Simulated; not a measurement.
## Energy of RbCdF₃ along a strain of the cell

System: RbCdF₃ (5 atoms in the cell).
Method: DFT PBE, scalar-relativistic, plane waves, PAW, no spin polarisation.

The 5 runs differ only in the geometry, by a strain of the cell at fixed fractional positions. Against run 3, the strain is εxx = η and εyy = η. The structure derives from a Materials Project entry.

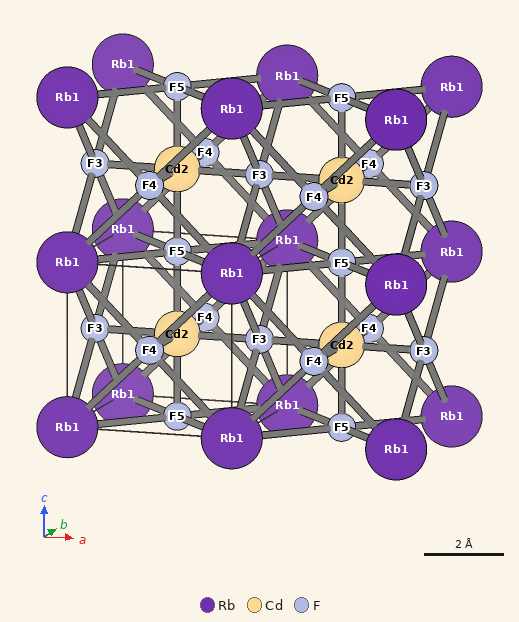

Figure 1. The structure of run 3 (ball-and-stick view of the cell of the calculation, repeated 2 × 1 × 2, seen slightly off an axis; atoms are numbered from 1 in the order of the input).

## Input of run 3
```yaml
crystal:
  lattice:
    - [4.42498073, 0.0, 0.0]
    - [0.0, 4.42498073, 0.0]
    - [0.0, 0.0, 4.2922313081]
  atoms:
    - { symbol: Rb, position: [0.0, 0.0, 0.0] }
    - { symbol: Cd, position: [0.5, 0.5, 0.5] }
    - { symbol: F, position: [0.0, 0.5, 0.5] }
    - { symbol: F, position: [0.5, 0.0, 0.5] }
    - { symbol: F, position: [0.5, 0.5, 0.0] }
basis:
  ecutwfc: 420
kpoints:
  mp_grid: { grid: [6, 6, 6] }
hamiltonian:
  xc: pbe
scf:
  occupations: { method: gaussian, width: 0.05 }
output:
  forces: true
  stress: true
  eigenvalues: true
```

Lattice vectors (Å) and fractional positions of run 3:
```
   4.424981    0.000000    0.000000
   0.000000    4.424981    0.000000
   0.000000    0.000000    4.292231
Rb  0.000000  0.000000  0.000000
Cd  0.500000  0.500000  0.500000
F   0.000000  0.500000  0.500000
F   0.500000  0.000000  0.500000
F   0.500000  0.500000  0.000000
```

Run 4 differs from it as follows:
```diff
-    - [4.42498073, 0.0, 0.0]
-    - [0.0, 4.42498073, 0.0]
+    - [4.4913554409, 0.0, 0.0]
+    - [0.0, 4.4913554409, 0.0]
```

## Results, with one run withheld

```tsv
run	strain parameter η (%)	free energy per atom, from the lowest run given (meV)	pressure (GPa)	gap on the mesh (eV)
1	−3.0000	54.87	10.41	3.30
2	−1.5000	28.30	7.54	3.23
3	0.0000	11.22	5.11	3.16
4	1.5000	?	?	?
5	3.0000	0.00	1.35	3.05
```

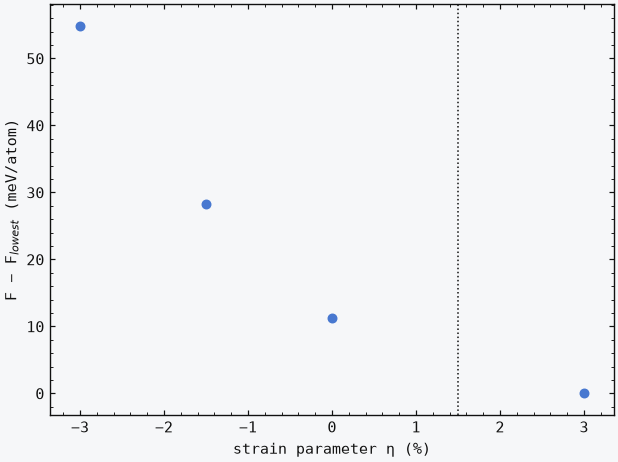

Figure 2. Free energy per atom of the runs given; the dotted line marks run 4.

Fit the runs given and predict run 4.

A quadratic polynomial in the coordinate, fitted to the 4 runs given, misses them by at most 0.40 meV per atom. With x = η + 0.3750, it reads F = 14.592 − 10.484 x + 1.8296 x² (meV per atom). At run 4 it gives 1.37 meV per atom, and the run itself gives 2.17. The fit has its minimum at η = 2.4901 %. So low a polynomial doesn't follow these energies more closely. The gap on the mesh goes, without turning, from 3.30 eV in run 1 to 3.05 eV in run 5; run 4 has 3.10 eV. These are gaps of this functional on this mesh, which can miss the band edges; they aren't the measured gap.

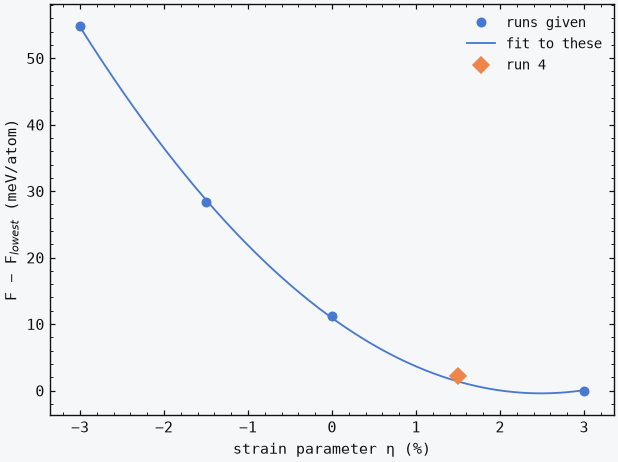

Figure 3. The fit and the withheld run.

## Output, shortened to warnings, some set-up lines, iterations and results (run 4)
```
Basis set: ecut = 420 eV, 1679 PW (Γ), exchange–correlation on 64×64×60 points (8 copies of the dense FFT grid, shifted against one another)
Symmetry: 16 space group operations
k-points: 40 of 216
Initial density: superposition of atomic densities (neutral atoms: chi_scale 0, normalization atom), corrected by the library's trained network
[...]
SCF iter   1: F=—  HF=-13950.700113 eV  |F-HF|=—  |Δ(HF+E_count)|=         —  Δρ=6.02e-4  dr2=8.62e-5  ethr=1.77e-3  ⟨swp⟩=6.2  Hψ=5070  notcnv=0
SCF iter   2: F=—  HF=-13950.702389 eV  |F-HF|=—  |Δ(HF+E_count)|=   2.28e-3  Δρ=4.66e-4  dr2=1.03e-4  ethr=1.72e-7  ⟨swp⟩=3.5  Hψ=3413  notcnv=0
SCF iter   3: F=—  HF=-13950.702429 eV  |F-HF|=—  |Δ(HF+E_count)|=   3.97e-5  Δρ=2.16e-4  dr2=1.66e-5  ethr=1.72e-7  ⟨swp⟩=2.0  Hψ=1660  notcnv=0
SCF iter   4: F=—  HF=-13950.702485 eV  |F-HF|=—  |Δ(HF+E_count)|=   5.65e-5  Δρ=1.08e-4  dr2=6.53e-6  ethr=3.31e-8  ⟨swp⟩=2.0  Hψ=1960  notcnv=0
SCF iter   5: F=—  HF=-13950.702484 eV  |F-HF|=—  |Δ(HF+E_count)|=   1.31e-6  Δρ=4.35e-5  dr2=1.16e-6  ethr=1.31e-8  ⟨swp⟩=2.0  Hψ=1858  notcnv=0
SCF iter   6: F=—  HF=-13950.702484 eV  |F-HF|=—  |Δ(HF+E_count)|=   2.35e-7  Δρ=1.65e-5  dr2=1.72e-7  ethr=2.32e-9  ⟨swp⟩=2.0  Hψ=1755  notcnv=0
SCF iter   7: F=-13950.702484 eV  HF=-13950.702484 eV  |F-HF|=1.45e-9  |Δ(HF+E_count)|=   2.87e-8  Δρ=2.63e-6  dr2=5.74e-9  ethr=2.00e-10  ⟨swp⟩=5.2  Hψ=4405  notcnv=0
SCF 1 converged in 7 iterations: F = -13950.702484 eV  dr2 = 5.74e-9
SCF converged after 7 iterations
Free energy (F): -13950.702484 eV
Harris-Foulkes:  -13950.702484 eV  (|F-HF|=1.45e-9)
Internal energy: -13950.702484 eV  (E = F + TS)
E sigma→0 (E₀):  -13950.702484 eV
Fermi energy:    6.066272 eV
--- Per-component energies (eV) ---
  E_band       = -645.597518
  E_kinetic    = 1318.879890
  E_local      = -6474.932184  (includes V_loc(G=0)·N_el)
  E_nonlocal   = 430.563220
  E_hartree    = 2763.108373
  E_xc         = -547.227619
  E_vxc        = -665.931164  (∫ρ·V_xc dr)
  E_paw        = -7306.047805  (= ΣΔE_a)
  E_vpaw       = -780.399336  (= ΣTr[D̂ρ^β])
  E_aug_tail   = 0.006185  (compensation charges beyond the density's cutoff)
  E_ewald      = -4135.052544
  E_smearing   = -0.000000  (= −TS)
  E_closure    = 0.000000  (closes the sum)
  Σ components = -13950.702484   (vs F -13950.702484, Δ=0.00e0)
--- Forces (eV/Å), atoms counted from 1 ---
  atom   1  Rb    -0.00000000     0.00000000     0.00000000
  atom   2  Cd     0.00000000     0.00000000     0.00000000
  atom   3  F      0.00000000     0.00000000     0.00000000
  atom   4  F      0.00000000    -0.00000000     0.00000000
  atom   5  F      0.00000000     0.00000000     0.00000000
  max |Σ_I F_I| component: 9.62e-29 eV/Å
--- Stress (GPa, compression-positive) ---
        1.696659       0.000000       0.000000
        0.000000       1.696659       0.000000
        0.000000       0.000000       5.817662
  P = ⅓ Tr σ = 3.0703 GPa (30.703 kbar)
```

Cost: 5 timed runs behind this (PBE single point; inputs of 5 atoms) took 3 to 6.1 s of wall time each (median 6 s), on one thread (processor not recorded). The program was a development build.
